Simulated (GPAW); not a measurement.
The P K edge of atom 7 in Ag3PO4 (P-43n), with 4 O at 1.55 Å (tetrahedral, site symmetry 23), was computed in 2 ways: excited-electron core hole (neutral cell) and half core hole. Program and functional: GPAW, LDA, Gaussian full width 0.9 eV up to 4 eV, rising linearly to 3.5 eV at 25 eV; cells of 32 atoms.

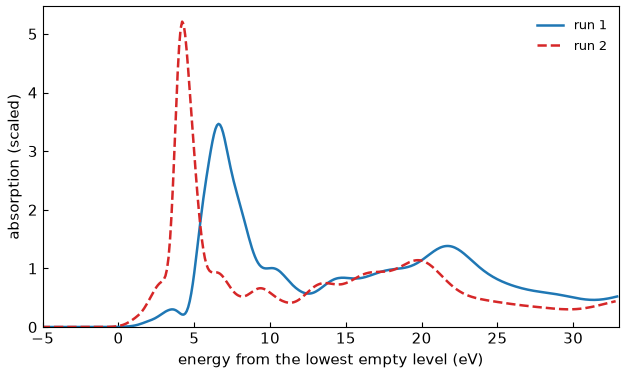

Each run is counted from its own lowest empty level or Fermi level and scaled to a mean of 1 over its first 20 eV.

Question: Which run is which?

Run 1: half core hole (area from −2 to 6 eV 2.9, main maxima 3.5 eV (0.30), 6.6 eV (3.47) and 21.7 eV (1.38)). Run 2: excited-electron core hole (neutral cell) (area from −2 to 6 eV 9.4, main maxima 4.2 eV (5.21), 9.4 eV (0.66) and 19.8 eV (1.14)). 

Measured cost of the runs behind these results (GPAW, LDA, Ag3PO4, cutoff 500 eV), all on 4 MPI ranks of Arm Neoverse V2, shared host:

| run | atoms | k-mesh | spectrum's k-mesh | empty bands | core hole | wall time |
| --- | --- | --- | --- | --- | --- | --- |
| SCF | 16 | 4×4×4 | – | – | – | 39 s |
| core-level spectrum | 32 | 3×3×3 | 4×4×4 | 262 | XCH | 9.1 min |
| core-level spectrum | 32 | 3×3×3 | 4×4×4 | 262 | HCH | 9.1 min |

[Hosts, paths, dates, database ids (printed as entryN), source tags and the programs' standing remarks are cut or masked in the printed files.]

[Lists of maxima count a maximum above −3 eV only where it reaches 4 % of the highest in the window and stands out from its surroundings by 2 % of it (1.5 % where it reaches 55 %); shoulders and weaker maxima are passed over, and of the rest the first, up to two pre-edge ones and the few strongest are named.]
